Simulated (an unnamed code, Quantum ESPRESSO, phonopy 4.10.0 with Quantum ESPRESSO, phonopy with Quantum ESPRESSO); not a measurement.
# Pm (P6_3/mmc): zone-centre modes from displaced atoms

Is this structure of Pm (P6_3/mmc) stable at the zone centre?

Calculated with Quantum ESPRESSO 7.5; DFT PBEsol, scalar-relativistic, plane waves, PseudoDojo norm-conserving, 4f in core pseudopotentials (first level).

**1. The starting structure**

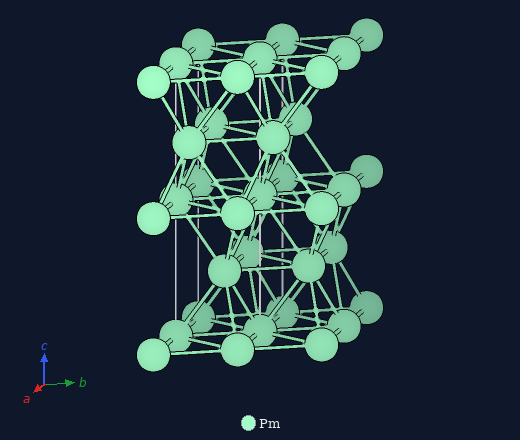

The starting structure, seen slightly off an axis (promethium light green). 2×2×1 cells are drawn. Some periodic images of atoms are drawn too.

Coordinates:

```cif
data_structure
_symmetry_space_group_name_H-M 'P6_3/mmc'
_symmetry_Int_Tables_number 194
_cell_length_a 3.6762
_cell_length_b 3.6762
_cell_length_c 11.7991
_cell_angle_alpha 90.000
_cell_angle_beta 90.000
_cell_angle_gamma 120.000
_cell_volume 138.09
loop_
_atom_site_label
_atom_site_type_symbol
_atom_site_symmetry_multiplicity
_atom_site_Wyckoff_symbol
_atom_site_fract_x
_atom_site_fract_y
_atom_site_fract_z
_atom_site_occupancy
Pm1 Pm 2 a 0.00000 0.00000 0.00000 1
Pm2 Pm 2 c 0.33333 0.66667 0.25000 1
```

**2. A first look**

A cheap run with smearing and empty bands tells whether the crystal has a gap, which sets the smearing width and the k meshes later on.

This step: DFT PBEsol, scalar-relativistic, plane waves, norm-conserving pseudopotentials, 4f in core (unnamed code).

input.yaml

```yaml
crystal:
  lattice:
    - [3.67618106, 0.0, 0.0]
    - [-1.83809053, 3.18366619, 0.0]
    - [0.0, 0.0, 11.79911146]
  atoms:
    - { symbol: Pm, position: [0.0, 0.0, 0.0] }
    - { symbol: Pm, position: [0.33333333, 0.66666667, 0.25] }
    - { symbol: Pm, position: [0.0, 0.0, 0.5] }
    - { symbol: Pm, position: [0.66666667, 0.33333333, 0.75] }
kpoints:
  mp_grid: { grid: [6, 6, 2] }
hamiltonian:
  xc: pbesol
  pseudopotentials:
    kind: nc
    paw: { Pm: "pseudopotentials/pbe/nc/lanthanide_3plus/Pm.nc.paw" }
scf:
  occupations: { method: gaussian, width: 0.1 }
output:
  forces: true
  stress: true
  eigenvalues: true
```

Run with:

```bash
$ dft run input.yaml --threads 4 --pin off --max-ram 9216MiB --backend cpu --events-out ev --progress --plain --runs-dir out
```

Numbers of over 12 decimals in the logs are rounded to 6 here.

Log:

```text
Warning: <dir> the record states the generating functional pbe (its physics header spells it `PBE`), which answers neither for hamiltonian.xc's functional nor for the pbesol family's — results may be inconsistent (PPs are generated against a specific XC)
Engine: dft, aarch64-unknown-linux-gnu
Pseudopotentials: kind: nc
Pseudopotential: Pm, nc, valence charge 11, recommended cutoff 707.496042 eV (normal), <dir>
Functional definition: PBEsol
  exchange = pbesol_x
  correlation = pbesol_c
Crystal: 4 atoms, lattice volume = 138.094 Å³
Basis set: ecut = 707.496042 eV, 5841 PW (Γ), exchange–correlation on 64×64×216 points (8 copies of the dense FFT grid, shifted against one another)
Bands: 27, of which v1, the nominal top of the filled ones, is band 22 counted from 1 (21 counted from 0)
Symmetry: 24 space group operations
Space group: P63/mmc (ITA 194), of the structure as read, at distance tolerance 5.2e-5 Å
k-points: 14 of 72
[...]
Σ components = -4241.344300   (vs F -4241.344300, Δ=0.00e0)
--- Forces (eV/Å), atoms counted from 1 ---
  atom   1  Pm     0.00000000     0.00000000     0.00000000
  atom   2  Pm     0.00000000    -0.00000000     0.00000000
  atom   3  Pm     0.00000000     0.00000000     0.00000000
  atom   4  Pm     0.00000000     0.00000000     0.00000000
  max |Σ_I F_I| component: 3.47e-18 eV/Å
--- Stress (GPa, compression-positive) ---
       -2.676397       0.000000       0.000000
       -0.000000      -2.676397       0.000000
        0.000000       0.000000      -1.983196
  P = ⅓ Tr σ = -2.4453 GPa (-24.453 kbar)
--- Band table (eV; the first three rows and the last of 14) ---
  k-point 0: bands = [... 18 lower, 7.7459, 8.4407, 11.1825, 11.2314, 11.7553, 11.7553, 11.8345, 11.8345, ... 1 higher]
  k-point 1: bands = [... 18 lower, 8.3760, 8.3760, 11.6385, 11.6385, 11.7085, 11.7085, 11.9025, 11.9025, ... 1 higher]
  k-point 2: bands = [... 18 lower, 8.2898, 9.0531, 10.6111, 10.8688, 10.9897, 11.1354, 11.4384, 11.7229, ... 1 higher]
  k-point 13: bands = [... 18 lower, 9.9524, 9.9524, 10.1573, 10.1573, 10.2549, 10.2549, 11.3171, 11.3171, ... 1 higher]
[key lines of the parts left out:]
SCF converged after 7 iterations
Free energy (F): -4241.344300 eV
Fermi energy:    10.451260 eV
```

The job ended after 1.2 s (4 threads of Arm Neoverse V2, shared host; peak memory 0.49 GiB; 4.6 s of CPU time).

Worked out from the results:

| Item | Value |
| --- | --- |
| pressure | -2.445 GPa |
| volume per atom | 34.52 Å³ |
| gap on the k-mesh | 0 eV |

No gap opens on this mesh, so smearing is kept; the start stands at -2.4 GPa.

**3. Relaxing the cell, Quantum ESPRESSO PBEsol**

A level has its own equilibrium cell, which is sought here. Plane waves with 4f in core potentials: the basis doesn't move with the atoms and converges with the cutoff.

This step: DFT PBEsol, scalar-relativistic, plane waves, PseudoDojo norm-conserving, 4f in core pseudopotentials (Quantum ESPRESSO 7.5).

relax.py

```python
import os
import numpy as np
from ase.io import read, write
from ase.calculators.espresso import Espresso, EspressoProfile
from ase.constraints import FixSymmetry
from ase.optimize import BFGS
from ase.filters import FrechetCellFilter

def calculator(label):
    return Espresso(profile=EspressoProfile(command='mpirun -n 4 pw.x -nk 4', pseudo_dir=os.path.abspath('pseudo')), directory=label,
                    pseudopotentials={'Pm': 'Pm.upf'}, kpts=(15, 15, 4),
                    input_data=dict(ecutwfc=54.0, ecutrho=216.0, occupations='smearing', smearing='fd', degauss=0.00735, conv_thr=1e-10,
                                    mixing_beta=0.7, electron_maxstep=200, tprnfor=True, tstress=True, disk_io='none', input_dft='pbesol'))

atoms = read('POSCAR')
atoms.set_constraint(FixSymmetry(atoms, symprec=1e-3))
atoms.calc = calculator('relax')
opt = BFGS(FrechetCellFilter(atoms), trajectory='relax.traj')
if not opt.run(fmax=0.002, steps=80):
    raise RuntimeError('relaxation not converged')
print('cell', atoms.cell.cellpar().round(4), 'volume per atom', round(atoms.get_volume() / len(atoms), 4))
```

POSCAR

```
Pm
 1.0000000000000000
     3.6761810599999998    0.0000000000000000    0.0000000000000000
    -1.8380905299999999    3.1836661899999998    0.0000000000000000
     0.0000000000000000    0.0000000000000000   11.7991114600000007
 Pm 
   4
Direct
  0.0000000000000000  0.0000000000000000  0.0000000000000000
  0.3333333299999999  0.6666666699999999  0.2500000000000000
  0.0000000000000000  0.0000000000000000  0.5000000000000000
  0.6666666700000000  0.3333333300000000  0.7500000000000001
```

Run with:

```bash
$ python relax.py
```

Log:

```text
[clock times left out]
Step          Energy          fmax
BFGS:    0    -4241.593883        0.548026
BFGS:    1    -4241.605556        0.506361
BFGS:    2    -4241.670433        0.033082
BFGS:    3    -4241.670577        0.010774
BFGS:    4    -4241.670579        0.010862
BFGS:    5    -4241.670599        0.006462
BFGS:    6    -4241.670605        0.002390
BFGS:    7    -4241.670607        0.000295
cell [  3.5855   3.5855  11.5492  90.      90.     120.    ] volume per atom 32.1465
```

Step by step:

```
step  energy less that of the first step (eV)  volume (Å³)
   1                                   0.0000       138.09
   2                                  -0.0117       137.31
   3                                  -0.0766       128.22
   4                                  -0.0767       128.60
   5                                  -0.0767       128.59
   6                                  -0.0767       128.54
   7                                  -0.0767       128.56
   8                                  -0.0767       128.59
```

```
conventional cell, symmetrised  before   after  change
                         a (Å)   3.676   3.586  -2.5 %
                         b (Å)   3.676   3.586  -2.5 %
                         c (Å)  11.799  11.549  -2.1 %
              volume (Å³/atom)   34.52   32.15  -6.9 %
```

The relaxed structure:

```xyz
4
Lattice="3.5855 0.0000 0.0000 -1.7928 3.1052 0.0000 0.0000 0.0000 11.5492" Properties=species:S:1:pos:R:3 pbc="T T T"
Pm    0.0000    0.0000    0.0000
Pm    0.0000    2.0701    2.8873
Pm    0.0000    0.0000    5.7746
Pm    1.7928    1.0351    8.6619
```

Worked out from the results:

* volume per atom: 32.15 Å³

The cutoff is raised for this step, since the stress converges more slowly than the forces and a low one would shrink the cell.

**4. Displaced cells, Quantum ESPRESSO PBEsol (own cell)**

At the zone centre all cells move alike, so single atoms of the unit cell are moved, by 0.02 Å along the few directions that symmetry leaves unlike.

forces.py

```python
import os
import numpy as np
from ase.io import read, write
from ase.calculators.espresso import Espresso, EspressoProfile
from glob import glob

def calculator(label):
    return Espresso(profile=EspressoProfile(command='mpirun -n 4 pw.x -nk 4', pseudo_dir=os.path.abspath('pseudo')), directory=label,
                    pseudopotentials={'Pm': 'Pm.upf'}, kpts=(15, 15, 4),
                    input_data=dict(ecutwfc=44.0, ecutrho=176.0, occupations='smearing', smearing='fd', degauss=0.00735, conv_thr=1e-10,
                                    mixing_beta=0.7, electron_maxstep=200, tprnfor=True, tstress=False, disk_io='none', input_dft='pbesol'))

forces = []
for name in sorted(glob('POSCAR-*')):
    atoms = read(name, format='vasp')
    atoms.calc = calculator(name.replace('POSCAR', 'disp'))
    forces.append(atoms.get_forces())
    print(name, 'energy', round(atoms.get_potential_energy(), 6), 'eV  largest force', round(float(abs(forces[-1]).max()), 5), 'eV/A', flush=True)
np.save('forces.npy', np.array(forces))
```

POSCAR

```
Pm
 1.0000000000000000
     3.5855471143958693    0.0000000000000000    0.0000000000000000
    -1.7927735321979350    3.1051749019665684    0.0000000000000000
     0.0000000000000000    0.0000000000000000   11.5491929000000013
 Pm 
   4
Direct
  0.0000000000000000  0.0000000000000000  0.0000000000000000
  0.3333333333333333  0.6666666666666666  0.2500000000000000
  0.0000000000000000  0.0000000000000000  0.5000000000000000
  0.6666666666666666  0.3333333333333333  0.7500000000000000
```

displace.py

```python
import phonopy
from ase.io import read
from phonopy.structure.atoms import PhonopyAtoms
from phonopy.interface.calculator import write_supercells_with_displacements

atoms = read('POSCAR')  # phonopy holds no masses for these elements
cell = PhonopyAtoms(symbols=atoms.get_chemical_symbols(), cell=atoms.cell[:], scaled_positions=atoms.get_scaled_positions(), masses=atoms.get_masses())
ph = phonopy.Phonopy(cell, supercell_matrix=[1, 1, 1], primitive_matrix='P')
ph.generate_displacements(distance=0.02)
write_supercells_with_displacements('vasp', ph.supercell, ph.supercells_with_displacements)
ph.save('phonopy_disp.yaml')
print(len(ph.supercells_with_displacements), 'displaced supercells of', len(ph.supercell), 'atoms')
```

Run with:

```bash
$ python displace.py
$ python forces.py
```

Log:

```text
POSCAR-001 energy -4241.667687 eV  largest force 0.06085 eV/A
POSCAR-002 energy -4241.667691 eV  largest force 0.06041 eV/A
```

The largest force component is 0.061 eV/Å.

**5. Force constants by phonopy, Quantum ESPRESSO PBEsol (own cell)**

Forces over shifts give the constants, symmetry fills in the rest, and the drift of the forces is removed so that the acoustic modes vanish at Γ.

phonons.py

```python
import numpy as np
import phonopy

ph = phonopy.load('phonopy_disp.yaml', produce_fc=False, is_nac=False)
f = np.load('forces.npy')
ph.forces = f - f.mean(axis=1, keepdims=True)
ph.produce_force_constants()
ph.symmetrize_force_constants()
ph.run_qpoints([[0, 0, 0]])
print('THz', np.round(ph.qpoints.frequencies[0], 3))
ph.set_irreps([0, 0, 0], degeneracy_tolerance=0.05)
ph.show_irreps()
```

Run with:

```bash
$ python phonons.py
```

Log:

```text
THz [0.    0.    0.    1.156 1.156 1.218 1.218 1.549 1.549 2.511 2.528 2.952]

-------------------------------
  Irreducible representations
-------------------------------
q-point: [0. 0. 0.]
Point group: 6/mmm
Point group at q-point: 6/mmm

Original rotation matrices:

     1         2         3         4         5         6
 --------  --------  --------  --------  --------  --------
  1  0  0  -1  0  0   1 -1  0  -1  1  0   0 -1  0   0  1  0
  0  1  0   0 -1  0   1  0  0  -1  0  0   1 -1  0  -1  1  0
  0  0  1   0  0 -1   0  0  1   0  0 -1   0  0  1   0  0 -1

     7         8         9        10        11        12
 --------  --------  --------  --------  --------  --------
 -1  0  0   1  0  0  -1  1  0   1 -1  0   0  1  0   0 -1  0
  0 -1  0   0  1  0  -1  0  0   1  0  0  -1  1  0   1 -1  0
  0  0  1   0  0 -1   0  0  1   0  0 -1   0  0  1   0  0 -1

    13        14        15        16        17        18
 --------  --------  --------  --------  --------  --------
  0 -1  0   0  1  0  -1  0  0   1  0  0  -1  1  0   1 -1  0
 -1  0  0   1  0  0  -1  1  0   1 -1  0   0  1  0   0 -1  0
  0  0 -1   0  0  1   0  0 -1   0  0  1   0  0 -1   0  0  1

    19        20        21        22        23        24
 --------  --------  --------  --------  --------  --------
  0  1  0   0 -1  0   1  0  0  -1  0  0   1 -1  0  -1  1  0
  1  0  0  -1  0  0   1 -1  0  -1  1  0   0 -1  0   0  1  0
  0  0 -1   0  0  1   0  0 -1   0  0  1   0  0 -1   0  0  1

Transformation matrix:

 1.000  0.000  0.000
 0.000  1.000  0.000
 0.000  0.000  1.000

Rotation matrices after transformation matrix:

     E         i        C6        S3        C3        S6
 --------  --------  --------  --------  --------  --------
  1  0  0  -1  0  0   1 -1  0  -1  1  0   0 -1  0   0  1  0
  0  1  0   0 -1  0   1  0  0  -1  0  0   1 -1  0  -1  1  0
  0  0  1   0  0 -1   0  0  1   0  0 -1   0  0  1   0  0 -1

    C2        sgh       C3        S6        C6        S3
 --------  --------  --------  --------  --------  --------
 -1  0  0   1  0  0  -1  1  0   1 -1  0   0  1  0   0 -1  0
  0 -1  0   0  1  0  -1  0  0   1  0  0  -1  1  0   1 -1  0
  0  0  1   0  0 -1   0  0  1   0  0 -1   0  0  1   0  0 -1

   C2''       sgv       C2'       sgd      C2''       sgv
 --------  --------  --------  --------  --------  --------
  0 -1  0   0  1  0  -1  0  0   1  0  0  -1  1  0   1 -1  0
 -1  0  0   1  0  0  -1  1  0   1 -1  0   0  1  0   0 -1  0
  0  0 -1   0  0  1   0  0 -1   0  0  1   0  0 -1   0  0  1

    C2'       sgd      C2''       sgv       C2'       sgd
 --------  --------  --------  --------  --------  --------
  0  1  0   0 -1  0   1  0  0  -1  0  0   1 -1  0  -1  1  0
  1  0  0  -1  0  0   1 -1  0  -1  1  0   0 -1  0   0  1  0
  0  0 -1   0  0  1   0  0 -1   0  0  1   0  0 -1   0  0  1

Character table:

  1 (  -0.000): Not found. Try adjusting tolerance value in IRREPS.
    ( 3,   0.0) ( 3, 180.0) ( 2,   0.0) ( 2, 180.0) ( 0,   0.0) ( 0,   0.0)
    ( 1, 180.0) ( 1,   0.0) ( 0,   0.0) ( 0,   0.0) ( 2,   0.0) ( 2, 180.0)
    ( 1, 180.0) ( 1,   0.0) ( 1, 180.0) ( 1,   0.0) ( 1, 180.0) ( 1,   0.0)
    ( 1, 180.0) ( 1,   0.0) ( 1, 180.0) ( 1,   0.0) ( 1, 180.0) ( 1,   0.0)

  4 (   1.156): E2u
    ( 2,   0.0) ( 2, 180.0) ( 1, 180.0) ( 1,   0.0) ( 1, 180.0) ( 1,   0.0)
    ( 2,   0.0) ( 2, 180.0) ( 1, 180.0) ( 1,   0.0) ( 1, 180.0) ( 1,   0.0)
    ( 0,   0.0) ( 0,   0.0) ( 0,   0.0) ( 0,   0.0) ( 0,   0.0) ( 0,   0.0)
    ( 0,   0.0) ( 0,   0.0) ( 0,   0.0) ( 0,   0.0) ( 0,   0.0) ( 0,   0.0)

  6 (   1.218): E2g
    ( 2,   0.0) ( 2,   0.0) ( 1, 180.0) ( 1, 180.0) ( 1, 180.0) ( 1, 180.0)
    ( 2,   0.0) ( 2,   0.0) ( 1, 180.0) ( 1, 180.0) ( 1, 180.0) ( 1, 180.0)
    ( 0,   0.0) ( 0,   0.0) ( 0,   0.0) ( 0,   0.0) ( 0,   0.0) ( 0,   0.0)
    ( 0,   0.0) ( 0,   0.0) ( 0,   0.0) ( 0,   0.0) ( 0,   0.0) ( 0,   0.0)

  8 (   1.549): E1u
    ( 2,   0.0) ( 2, 180.0) ( 1,   0.0) ( 1, 180.0) ( 1, 180.0) ( 1,   0.0)
    ( 2, 180.0) ( 2,   0.0) ( 1, 180.0) ( 1,   0.0) ( 1,   0.0) ( 1, 180.0)
    ( 0,   0.0) ( 0,   0.0) ( 0,   0.0) ( 0,   0.0) ( 0,   0.0) ( 0,   0.0)
    ( 0,   0.0) ( 0,   0.0) ( 0,   0.0) ( 0,   0.0) ( 0,   0.0) ( 0,   0.0)

 10 (   2.511): Not found. Try adjusting tolerance value in IRREPS.
    ( 2,   0.0) ( 0,   0.0) ( 2, 180.0) ( 0,   0.0) ( 2,   0.0) ( 0,   0.0)
    ( 2, 180.0) ( 0,   0.0) ( 2,   0.0) ( 0,   0.0) ( 2, 180.0) ( 0,   0.0)
    ( 0,   0.0) ( 2, 180.0) ( 0,   0.0) ( 2,   0.0) ( 0,   0.0) ( 2, 180.0)
    ( 0,   0.0) ( 2,   0.0) ( 0,   0.0) ( 2, 180.0) ( 0,   0.0) ( 2,   0.0)

 12 (   2.952): A2u
    ( 1,   0.0) ( 1, 180.0) ( 1,   0.0) ( 1, 180.0) ( 1,   0.0) ( 1, 180.0)
    ( 1,   0.0) ( 1, 180.0) ( 1,   0.0) ( 1, 180.0) ( 1,   0.0) ( 1, 180.0)
    ( 1, 180.0) ( 1,   0.0) ( 1, 180.0) ( 1,   0.0) ( 1, 180.0) ( 1,   0.0)
    ( 1, 180.0) ( 1,   0.0) ( 1, 180.0) ( 1,   0.0) ( 1, 180.0) ( 1,   0.0)
```

Worked out from the results:

* highest optical zone-centre mode (no LO-TO term): 98.47 cm⁻¹
* lowest optical zone-centre mode: 38.57 cm⁻¹

No LO-TO term; unit eigenvectors of the mass-weighted matrix. Modes at Γ:

```
mode  frequency (cm⁻¹)
   1               0.0
   2               0.0
   3               0.0
   4              38.6
   5              38.6
   6              40.6
   7              40.6
   8              51.7
   9              51.7
  10              83.8
  11              84.3
  12              98.5
```

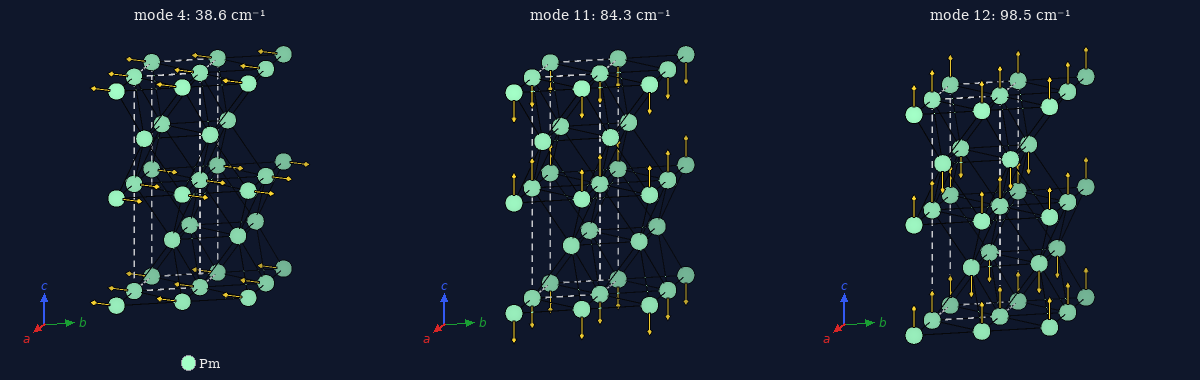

Displacement patterns of modes 4, 11 and 12 at Γ; arrows are exaggerated. 2×2×1 cells are drawn. Some periodic images of atoms are drawn too.

The lowest optical mode at Γ lies at 39 cm⁻¹.

**6. What came out**

| Property | Result |
| --- | --- |
| space group after relaxation | P6_3/mmc |
| highest optical zone-centre mode (no LO-TO term) (first level) | 98.5 cm⁻¹ |

In words: With Quantum ESPRESSO PBEsol the optical modes of Pm at the zone centre run from 39 to 98 cm⁻¹, so it is stable at Γ. These are harmonic frequencies at zero temperature: anharmonic shifts and linewidths and thermal expansion are left out. Spin-orbit coupling is left out, which can matter for the heavy elements here. In a metal the frequencies hang on the k mesh and the smearing, most of all near Kohn anomalies. The 4f electrons are frozen in the core as for a trivalent ion, in files made for PBE, so their moments and any magnetic order are left out. The structure comes from a database and need not be the phase that is stable at ambient conditions.

[Host names and launcher messages were left out of these logs when they were recorded.]

[Logs are printed without paths, hosts, clocks, repeated set-up lines and the standing remarks that a program may print on its own settings, such as how far it seeks lower states.]

[Hosts, paths, dates, database ids (printed as entryN), source tags and the programs' standing remarks are cut or masked in the printed files.]
